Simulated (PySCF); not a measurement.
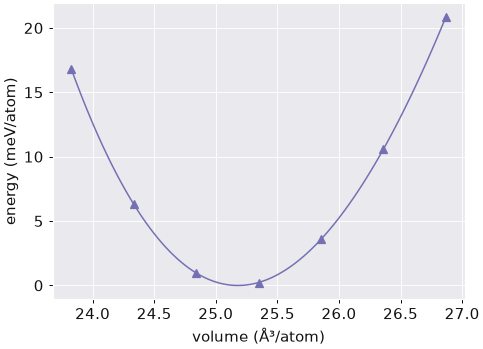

The figure shows the energy against volume for SbAs, space group R-3m (No. 166).

Structure:
```xyz
2
Lattice="2.0128 1.1621 3.6123 -2.0128 1.1621 3.6123 0.0000 -2.3241 3.6123" Properties=species:S:1:pos:R:3 pbc="T T T"
Sb    0.0000    0.0000    5.4185
As    0.0000    0.0000    0.0000
```

Calculation (PySCF 2.14.0): periodic DFT in Gaussian orbitals, no spin polarisation; energies at scaled volumes of the given cell, shape and fractions fixed, counted from the fit's minimum, third-order Birch-Murnaghan fit. Level: PBE.

- k mesh: 8×8×8
- occupations: Fermi–Dirac
- smearing width: 0.05 eV
- potentials: DZVP MOLOPT SR/GTH PBE
- density cutoff: 50 Ha
- program settings: basis As DZVP-MOLOPT-SR-GTH-q5, basis Sb DZVP-MOLOPT-SR-GTH-q5

> Give the fitted equation-of-state parameters.

A third-order Birch–Murnaghan fit gives V0 = 25.18 Å³/atom, B0 = 66.8 GPa and B′ = 4.7.

Note: shape and atomic fractions are frozen while scaling, which makes layered, chain and framework solids too stiff.

Timing: the PySCF run behind this (2 atoms in its input) needed 28 min (wall time) on 2 threads of Intel Xeon at 2.5 GHz (Skylake/Cascade Lake). The host was shared with other jobs, which can slow a run.
